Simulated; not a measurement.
# Preparing Ac2O3 (P-3m1) as a host crystal

Aim: the runs on the perfect crystal Ac2O3 (P-3m1) that a defect calculation needs first.

Program: an electronic-structure code. Level of theory: plane-wave PAW DFT, PBEsol; relaxation of the defect-free supercell from random displacements, a test of the host's stability; PAW set dft+soft_1. Results are calculated unless marked as measured.

## Step 1: Set-up

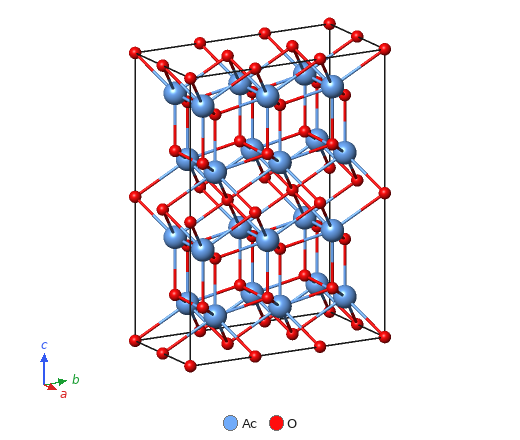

Start, viewed slightly off an axis; actinium blue, oxygen red. Bonds to atoms that aren't drawn are left out. Some periodic images of atoms are drawn too.

The cell holds 60 atoms: 24 Ac and 36 O. Its edges and angles: a = 8.128 Å, b = 12.192 Å, c = 12.451 Å, α = 90.0°, β = 90.0°, γ = 120.0°.

## Step 2: Defect free supercell relaxed from displaced atoms

The input displaces the atoms at random before the relaxation, so that it can leave a symmetric saddle if there is one.

pristine.rattled/input.yaml

```yaml
crystal:
  lattice:
    - [8.1280089254, 0.0, 0.0]
    - [-6.096006694, 10.5585933173, 0.0]
    - [0.0, 0.0, 12.4511813463]
  atoms:
    - { symbol: Ac, position: [0.3333333334, 0.1111111111, 0.3778543493] }
    - { symbol: Ac, position: [0.1666666666, 0.2222222222, 0.1221456507] }
    - { symbol: O, position: [0.3333333334, 0.1111111111, 0.1776991928] }
    - { symbol: O, position: [0.1666666666, 0.2222222222, 0.3223008072] }
    - { symbol: O, position: [0.0, 0.0, 0.0] }
    - { symbol: Ac, position: [0.3333333334, 0.1111111111, 0.8778543493] }
    - { symbol: Ac, position: [0.1666666666, 0.2222222222, 0.6221456507] }
    - { symbol: O, position: [0.3333333334, 0.1111111111, 0.6776991928] }
    - { symbol: O, position: [0.1666666666, 0.2222222222, 0.8223008072] }
    - { symbol: O, position: [0.0, 0.0, 0.5] }
    - { symbol: Ac, position: [0.3333333334, 0.4444444444, 0.3778543493] }
    - { symbol: Ac, position: [0.1666666666, 0.5555555556, 0.1221456507] }
    - { symbol: O, position: [0.3333333334, 0.4444444444, 0.1776991928] }
    - { symbol: O, position: [0.1666666666, 0.5555555556, 0.3223008072] }
    - { symbol: O, position: [0.0, 0.3333333333, 0.0] }
    - { symbol: Ac, position: [0.3333333334, 0.4444444444, 0.8778543493] }
    - { symbol: Ac, position: [0.1666666666, 0.5555555556, 0.6221456507] }
    - { symbol: O, position: [0.3333333334, 0.4444444444, 0.6776991928] }
    - { symbol: O, position: [0.1666666666, 0.5555555556, 0.8223008072] }
    - { symbol: O, position: [0.0, 0.3333333333, 0.5] }
    - { symbol: Ac, position: [0.3333333334, 0.7777777778, 0.3778543493] }
    - { symbol: Ac, position: [0.1666666666, 0.8888888889, 0.1221456507] }
    - { symbol: O, position: [0.3333333334, 0.7777777778, 0.1776991928] }
    - { symbol: O, position: [0.1666666666, 0.8888888889, 0.3223008072] }
    - { symbol: O, position: [0.0, 0.6666666667, 0.0] }
    - { symbol: Ac, position: [0.3333333334, 0.7777777778, 0.8778543493] }
    - { symbol: Ac, position: [0.1666666666, 0.8888888889, 0.6221456507] }
    - { symbol: O, position: [0.3333333334, 0.7777777778, 0.6776991928] }
    - { symbol: O, position: [0.1666666666, 0.8888888889, 0.8223008072] }
    - { symbol: O, position: [0.0, 0.6666666667, 0.5] }
    - { symbol: Ac, position: [0.8333333333, 0.1111111111, 0.3778543493] }
    - { symbol: Ac, position: [0.6666666666, 0.2222222222, 0.1221456507] }
    - { symbol: O, position: [0.8333333333, 0.1111111111, 0.1776991928] }
    - { symbol: O, position: [0.6666666666, 0.2222222222, 0.3223008072] }
    - { symbol: O, position: [0.5, 0.0, 0.0] }
    - { symbol: Ac, position: [0.8333333333, 0.1111111111, 0.8778543493] }
    - { symbol: Ac, position: [0.6666666666, 0.2222222222, 0.6221456507] }
    - { symbol: O, position: [0.8333333333, 0.1111111111, 0.6776991928] }
    - { symbol: O, position: [0.6666666666, 0.2222222222, 0.8223008072] }
    - { symbol: O, position: [0.5, 0.0, 0.5] }
    - { symbol: Ac, position: [0.8333333333, 0.4444444444, 0.3778543493] }
    - { symbol: Ac, position: [0.6666666666, 0.5555555556, 0.1221456507] }
    - { symbol: O, position: [0.8333333333, 0.4444444444, 0.1776991928] }
    - { symbol: O, position: [0.6666666666, 0.5555555556, 0.3223008072] }
    - { symbol: O, position: [0.5, 0.3333333333, 0.0] }
    - { symbol: Ac, position: [0.8333333333, 0.4444444444, 0.8778543493] }
    - { symbol: Ac, position: [0.6666666666, 0.5555555556, 0.6221456507] }
    - { symbol: O, position: [0.8333333333, 0.4444444444, 0.6776991928] }
    - { symbol: O, position: [0.6666666666, 0.5555555556, 0.8223008072] }
    - { symbol: O, position: [0.5, 0.3333333333, 0.5] }
    - { symbol: Ac, position: [0.8333333333, 0.7777777778, 0.3778543493] }
    - { symbol: Ac, position: [0.6666666666, 0.8888888889, 0.1221456507] }
    - { symbol: O, position: [0.8333333333, 0.7777777778, 0.1776991928] }
    - { symbol: O, position: [0.6666666666, 0.8888888889, 0.3223008072] }
    - { symbol: O, position: [0.5, 0.6666666667, 0.0] }
    - { symbol: Ac, position: [0.8333333333, 0.7777777778, 0.8778543493] }
    - { symbol: Ac, position: [0.6666666666, 0.8888888889, 0.6221456507] }
    - { symbol: O, position: [0.8333333333, 0.7777777778, 0.6776991928] }
    - { symbol: O, position: [0.6666666666, 0.8888888889, 0.8223008072] }
    - { symbol: O, position: [0.5, 0.6666666667, 0.5] }
basis:
  ecutwfc: 420
  xc_grid: 2
hamiltonian:
  xc: pbesol
  pseudopotentials: { kind: paw, paw: { O: "soft_1/O.paw" }, xc_functional: pbe }
kpoints:
  mp_grid: { grid: [1, 1, 1] }
scf:
  occupations: { method: fermi_dirac, width: 0.01 }
  max_iter: 100
  lower_state_search: "off"
output:
  forces: true
relax:
  f_tol: 0.015
  max_steps: 120
  random_displacement: { amplitude: 0.06, seed: 9441 }
checkpoint:
  write: "../pristine.rattled.run"
  compress: false
  write_wavefunctions: false
  write_every: 100000
```

Command:

```
$ dft run input.yaml --threads 8 --pin off --max-ram 15073MiB --backend cpu --events-out ev --progress --plain --runs-dir out
```

Numbers of over 12 decimals in the logs are rounded to 6 here.

What it wrote:

```text
[... repeated set-up lines and file paths are left out, and long positions are rounded to six places ...]
Warning: basis.ecutwfc = 420 eV is below the records' recommended 590 eV, and the density's cutoff is lower with it unless basis.ecutrho_ratio is high enough to keep the records' density cutoff: compare with a run at a higher cutoff
Engine: dft, x86_64-unknown-linux-gnu
Pseudopotentials: kind: paw
Pseudopotential: Ac, paw, valence charge 21, recommended cutoff 590 eV (normal), Ac.paw
Pseudopotential: O, paw, valence charge 6, recommended cutoff 420 eV (normal), soft_1/O.paw
Functional definition: PBEsol
  exchange = pbesol_x
  correlation = pbesol_c
Crystal: 60 atoms, lattice volume = 1068.565 Å³
Basis set: ecut = 420 eV, 20887 PW (Γ), exchange–correlation on 128×192×192 points (8 copies of the dense FFT grid, shifted against one another)
Bands: 432, of which v1, the nominal top of the filled ones, is band 360 counted from 1 (359 counted from 0)
Symmetry: 1 space group operations
k-points: 1
Non-local potential: Ac, projectors of the file, l = 0: 3, l = 1: 3, l = 2: 3, l = 3: 3
Non-local potential: O, projectors of the file, l = 0: 2, l = 1: 2, l = 2: 1
PAW form: soft (Blöchl's): semilocal exchange-correlation on the pseudo side does not see the compensation charge
PAW frozen core: Ac, regenerated for the run's functional, and the local potential with it (the file was generated under x = pbe(κ = 0.804, μ = 0.219515), c = pbe(β = 0.066725))
PAW frozen core: O, regenerated for the run's functional, and the local potential with it (the file was generated under x = pbe(κ = 0.804, μ = 0.219515), c = pbe(β = 0.066725))
PAW one-centre angular grid: Ac, 590 points (default); XC on 64 Gauss nodes
PAW one-centre angular grid: O, 110 points (default); XC on 64 Gauss nodes
Initial density: superposition of atomic densities (chi_scale 0.1, normalization cell, long waves kept (reshape's long-wave potential 0.04 eV rms))
Initial wavefunctions: pseudopotential atomic-orbital guess
Functional: x = pbesol(κ = 0.804, μ = 0.123457), c = pbesol(β = 0.046)
SCF iter   1: F=—  HF=-400924.260272 eV  |F-HF|=—  |Δ(HF+E_count)|=         —  Δρ=9.87e-2  dr2=1.03e2  ethr=3.10e-3  ⟨swp⟩=7.0  Hψ=1716  notcnv=0  defer=51
preconditioner: auto → Resta (q_TF=auto, 2.555 Å⁻¹)  ε∞=4.5  [insulator: Δε(μ)=2.647 eV  Ē_g=12.645 eV  σ=0.010 eV  W_gap=1.00  n_scr=286 (ndim 8)  ℏωp=23.6 eV  f_vac=0.003  D(μ)=0.00/eV (n_scr^D=0)  ε∞_Penn≈4.5]
SCF iter   2: F=—  HF=-400902.193437 eV  |F-HF|=—  |Δ(HF+E_count)|=    2.21e1  Δρ=2.63e-2  dr2=1.16e1  ethr=3.10e-3  ⟨swp⟩=3.0  Hψ=921  notcnv=0  defer=66
SCF iter   3: F=—  HF=-400899.795329 eV  |F-HF|=—  |Δ(HF+E_count)|=    2.40e0  Δρ=1.37e-2  dr2=3.29e0  ethr=1.61e-3  ⟨swp⟩=4.0  Hψ=617  notcnv=0  defer=66
SCF iter   4: F=—  HF=-400899.066908 eV  |F-HF|=—  |Δ(HF+E_count)|=   7.28e-1  Δρ=2.65e-3  dr2=1.08e-1  ethr=4.57e-4  ⟨swp⟩=3.0  Hψ=615  notcnv=0  defer=66
SCF iter   5: F=—  HF=-400899.121970 eV  |F-HF|=—  |Δ(HF+E_count)|=   5.51e-2  Δρ=1.21e-3  dr2=1.53e-2  ethr=1.50e-5  ⟨swp⟩=3.0  Hψ=570  notcnv=0  defer=66
SCF iter   6: F=—  HF=-400899.128510 eV  |F-HF|=—  |Δ(HF+E_count)|=   6.54e-3  Δρ=4.35e-4  dr2=1.96e-3  ethr=2.12e-6  ⟨swp⟩=3.0  Hψ=586  notcnv=0  defer=66
SCF iter   7: F=—  HF=-400899.131751 eV  |F-HF|=—  |Δ(HF+E_count)|=   3.24e-3  Δρ=9.61e-5  dr2=1.20e-4  ethr=2.72e-7  ⟨swp⟩=2.0  Hψ=646  notcnv=0  defer=66
SCF iter   8: F=—  HF=-400899.131890 eV  |F-HF|=—  |Δ(HF+E_count)|=   1.39e-4  Δρ=3.94e-5  dr2=1.29e-5  ethr=1.67e-8  ⟨swp⟩=2.0  Hψ=689  notcnv=0  defer=66
SCF iter   9: F=-400899.131891 eV  HF=-400899.131892 eV  |F-HF|=7.46e-7  |Δ(HF+E_count)|=   1.29e-6  Δρ=1.33e-5  dr2=1.56e-6  ethr=7.81e-10  ⟨swp⟩=4.0  Hψ=1144  notcnv=0
SCF 1 converged in 9 iterations: F = -400899.131891 eV  dr2 = 1.56e-6
  greatest PAW one-centre occupation: 0.994 electrons in one spin orbital (limit 2), on the Ac atom at site 36 (counted from 0), in its partial waves of l = 2
relax step   1: F+E_penalty+E_count = -400899.13189090 eV  Δ(F+E_penalty+E_count) = +0.000e0 eV  max|allowed force component| = 8.138e-1 eV/Å  Δτ_max = 0.0000 Å  (9 SCF iters, dr2 threshold 5.63e-6 eV, accepted)
[...]
relax step   2: F+E_penalty+E_count = -400897.76493089 eV  Δ(F+E_penalty+E_count) = +1.367e0 eV  max|allowed force component| = 2.258e0 eV/Å  Δτ_max = 0.1968 Å  (8 SCF iters, dr2 threshold 4.14e-5 eV, rejected (line search))
relax step   3: F+E_penalty+E_count = -400899.91436967 eV  Δ(F+E_penalty+E_count) = -7.825e-1 eV  max|allowed force component| = 8.574e-2 eV/Å  Δτ_max = 0.0823 Å  (10 SCF iters, accepted)
relax step   4: F+E_penalty+E_count = -400899.89386820 eV  Δ(F+E_penalty+E_count) = +2.050e-2 eV  max|allowed force component| = 1.320e-1 eV/Å  Δτ_max = 0.0313 Å  (7 SCF iters, dr2 threshold 4.59e-7 eV, rejected (line search))
relax step   5: F+E_penalty+E_count = -400899.92285761 eV  Δ(F+E_penalty+E_count) = -8.488e-3 eV  max|allowed force component| = 4.995e-2 eV/Å  Δτ_max = 0.0153 Å  (7 SCF iters, accepted)
relax step   6: F+E_penalty+E_count = -400899.91046245 eV  Δ(F+E_penalty+E_count) = +1.240e-2 eV  max|allowed force component| = 7.649e-2 eV/Å  Δτ_max = 0.0361 Å  (8 SCF iters, rejected (line search))
[...]
E_band       = -12900.384518
  E_kinetic    = 15683.127986
  E_local      = -83313.336043  (includes V_loc(G=0)·N_el)
  E_nonlocal   = 17146.553244
  E_hartree    = 29164.444363
  E_xc         = -17339.605344
  E_vxc        = -8720.476479  (∫ρ·V_xc dr)
  E_paw        = -281124.144108  (= ΣΔE_a)
  E_vpaw       = -12026.916434  (= ΣTr[D̂ρ^β])
  E_aug_tail   = 1.772433  (compensation charges beyond the density's cutoff)
  E_ewald      = -81125.715919
  E_core_change = 6.977779  (= ΣΔE_core)
  E_smearing   = -0.000000  (= −TS)
  E_closure    = 0.000000  (closes the sum)
  Σ components = -400899.925608   (vs F -400899.925608, Δ=0.00e0)
--- Forces (eV/Å), atoms counted from 1 ---
  atom   1  Ac    -0.00356789    -0.00028339     0.00371672
  atom   2  Ac    -0.00152183     0.00497972    -0.00946168
  atom   3  O      0.00336714    -0.00568808    -0.00034305
  atom   4  O      0.00071793     0.00766939     0.00273410
  atom   5  O      0.00138935    -0.00193676     0.00012149
  atom   6  Ac     0.00321988    -0.00070098     0.00172768
  atom   7  Ac     0.00344860    -0.00530668     0.00389890
  atom   8  O     -0.00204280    -0.00607166     0.00294157
  atom   9  O      0.00013101     0.00568396     0.00044670
  atom  10  O     -0.00187977    -0.00536804    -0.00230734
  atom  11  Ac     0.00604281    -0.00226145    -0.00568864
  atom  12  Ac    -0.00816734    -0.00524947    -0.00601534
  atom  13  O     -0.00085953    -0.00542313     0.00349017
  atom  14  O      0.00050175     0.00821994     0.00255092
  atom  15  O      0.00282821     0.00321529     0.00043592
  atom  16  Ac    -0.00474460    -0.00764158     0.00099143
  atom  17  Ac     0.00763803     0.00838270     0.00824078
  atom  18  O     -0.00144693    -0.00505818    -0.00027956
  atom  19  O      0.00104385     0.00808184     0.00019082
  atom  20  O     -0.00027485     0.00217209    -0.00291893
  atom  21  Ac    -0.00135040    -0.01144830    -0.00326907
  atom  22  Ac    -0.00683978     0.00358067    -0.00867599
  atom  23  O     -0.00068676    -0.00322601     0.00094931
  atom  24  O      0.00014773     0.00200925     0.00331176
[...]
atom  53  O     -0.00329184     0.00084533     0.00191302
  atom  54  O      0.00197804     0.00249536     0.00152873
  atom  55  O     -0.00389587     0.00015833     0.00329104
  atom  56  Ac     0.00170549     0.00050121     0.00013449
  atom  57  Ac    -0.00033397     0.01178397     0.00300980
  atom  58  O      0.00079608    -0.00328644     0.00236249
  atom  59  O     -0.00269077    -0.00128298     0.00196407
  atom  60  O      0.00091677     0.00320815    -0.00521554
  max |Σ_I F_I| component: 6.57e-5 eV/Å
--- Relaxed structure (9 steps of the walk, 5 accepted, 0 SCFs on fresh bases) ---
  F+E_penalty+E_count = -400899.92560778 eV   max|allowed force component| = 1.203e-2 eV/Å
  atoms:
    - { symbol: Ac, position: [0.332222, 0.109601, 0.377280] }
    - { symbol: Ac, position: [0.167584, 0.223316, 0.122043] }
    - { symbol: O, position: [0.332354, 0.109817, 0.178058] }
    - { symbol: O, position: [0.167480, 0.223163, 0.321268] }
    - { symbol: O, position: [-0.000235, -9.065419976686663e-5, -0.000309] }
    - { symbol: Ac, position: [0.332318, 0.109664, 0.877137] }
    - { symbol: Ac, position: [0.167628, 0.223406, 0.621866] }
    - { symbol: O, position: [0.332337, 0.109788, 0.677871] }
    - { symbol: O, position: [0.167497, 0.223171, 0.821067] }
    - { symbol: O, position: [0.000150, -0.000150, 0.499468] }
    - { symbol: Ac, position: [0.332272, 0.443025, 0.377261] }
    - { symbol: Ac, position: [0.167775, 0.556722, 0.121960] }
    - { symbol: O, position: [0.332523, 0.443207, 0.177943] }
    - { symbol: O, position: [0.167601, 0.556509, 0.321081] }
    - { symbol: O, position: [-0.000432, 0.332905, -0.000407] }
    - { symbol: Ac, position: [0.332400, 0.442964, 0.877231] }
    - { symbol: Ac, position: [0.167476, 0.556612, 0.621921] }
    - { symbol: O, position: [0.332460, 0.443196, 0.678008] }
    - { symbol: O, position: [0.167422, 0.556434, 0.821277] }
    - { symbol: O, position: [0.000257, 0.333325, 0.499574] }
    - { symbol: Ac, position: [0.332336, 0.776372, 0.377249] }
    - { symbol: Ac, position: [0.167666, 0.890026, 0.121977] }
    - { symbol: O, position: [0.332508, 0.776534, 0.177888] }
    - { symbol: O, position: [0.167513, 0.889821, 0.321114] }
    - { symbol: O, position: [-0.000578, 0.666304, -0.000305] }
    - { symbol: Ac, position: [0.332297, 0.776295, 0.877225] }
    - { symbol: Ac, position: [0.167562, 0.889910, 0.621936] }
    - { symbol: O, position: [0.332342, 0.776475, 0.678094] }
    - { symbol: O, position: [0.167470, 0.889806, 0.821241] }
    - { symbol: O, position: [0.000416, 0.666498, 0.499548] }
    - { symbol: Ac, position: [0.832264, 0.109675, 0.377326] }
    - { symbol: Ac, position: [0.667612, 0.223312, 0.122059] }
    - { symbol: O, position: [0.832531, 0.109904, 0.178178] }
    - { symbol: O, position: [0.667498, 0.223183, 0.321340] }
    - { symbol: O, position: [0.500267, 8.140891489321738e-5, -0.000538] }
    - { symbol: Ac, position: [0.832384, 0.109627, 0.877118] }
    - { symbol: Ac, position: [0.667506, 0.223325, 0.621835] }
    - { symbol: O, position: [0.832363, 0.109784, 0.677742] }
    - { symbol: O, position: [0.667368, 0.223061, 0.820989] }
    - { symbol: O, position: [0.499712, -0.000302, 0.499724] }
    - { symbol: Ac, position: [0.832463, 0.443059, 0.377270] }
    - { symbol: Ac, position: [0.667831, 0.556734, 0.122007] }
[...]
- { symbol: Ac, position: [0.832210, 0.442862, 0.877167] }
    - { symbol: Ac, position: [0.667450, 0.556510, 0.621927] }
[...]
- { symbol: O, position: [0.667448, 0.556451, 0.821079] }
    - { symbol: O, position: [0.500116, 0.333151, 0.499783] }
    - { symbol: Ac, position: [0.832357, 0.776402, 0.377268] }
    - { symbol: Ac, position: [0.667770, 0.890113, 0.121974] }
    - { symbol: O, position: [0.832487, 0.776507, 0.178066] }
    - { symbol: O, position: [0.667507, 0.889868, 0.321230] }
    - { symbol: O, position: [0.500340, 0.666570, -0.000535] }
    - { symbol: Ac, position: [0.832138, 0.776194, 0.877180] }
    - { symbol: Ac, position: [0.667452, 0.889871, 0.621910] }
    - { symbol: O, position: [0.832304, 0.776375, 0.677848] }
    - { symbol: O, position: [0.667516, 0.889817, 0.821081] }
    - { symbol: O, position: [0.499645, 0.666362, 0.499641] }
[key lines of the parts left out:]
SCF converged after 7 iterations
Free energy (F): -400899.925608 eV
Fermi energy:    13.902187 eV
```

Wall time 37 s (8 threads of Intel Xeon 6975P-C (Granite Rapids), shared host); peak memory 2.5 GiB.

Relaxation path:

| step | energy less that of the first step (eV) | largest force component (eV/Å) |
| --- | --- | --- |
| 1 | 0.0000 | 0.8138 |
| 2 | 1.3670 | 2.2584 |
| 3 | -0.7825 | 0.0857 |
| 4 | -0.7620 | 0.1320 |
| 5 | -0.7910 | 0.0500 |
| 6 | -0.7786 | 0.0765 |
| 7 | -0.7934 | 0.0187 |
| 8 | -0.7849 | 0.0820 |
| 9 | -0.7937 | 0.0120 |

Relaxation steps 2, 4, 6, 8 were tried and not accepted.

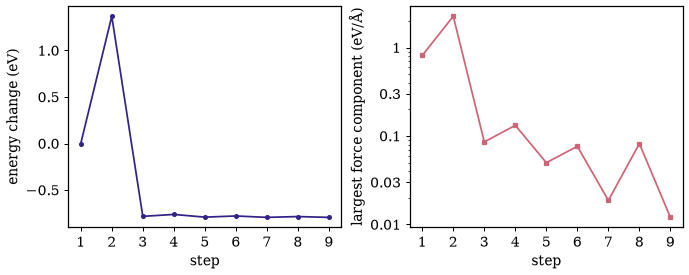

Energy and largest force along the relaxation.

The atoms that moved most (Å, from the sites as typed, ahead of the random displacement, the mean shift of all atoms taken out):

```
atom      dx      dy      dz  length
  O9   0.000   0.012  -0.010   0.016
 O14   0.001   0.012  -0.010   0.016
 O28  -0.001  -0.012   0.010   0.016
 O33   0.000  -0.011   0.011   0.016
 O39   0.000   0.011  -0.011   0.016
 O59   0.000   0.012  -0.010   0.015
  O3  -0.001  -0.012   0.010   0.015
Ac52   0.001   0.015   0.003   0.015
```

The relaxation ends 13 meV an atom lower than the displaced start, with a largest force component of 0.012 eV/Å.

## Step 3: What came out

```
symmetric supercell less the displaced and relaxed one : 0.000 eV
```

In words: The energy fell by 0.794 eV from the randomly displaced start; against the sites as typed, O9 ends farthest off, by 0.02 Å, once the mean shift is taken out. The displaced cell ends within 0.01 eV of the symmetric one, so no lower structure shows in this supercell. All at zero temperature.

[Logs are printed without paths, hosts, clocks, repeated set-up lines and the standing remarks that a program may print on its own settings, such as how far it seeks lower states.]

[Hosts, paths, dates, database ids (printed as entryN), source tags and the programs' standing remarks are cut or masked in the printed files.]

[Runs of the host that timed out are not shown.]

[For some hosts the program warned that the k-mesh of the response run may be too coarse for force constants and the static dielectric constant; such warnings are not always shown.]
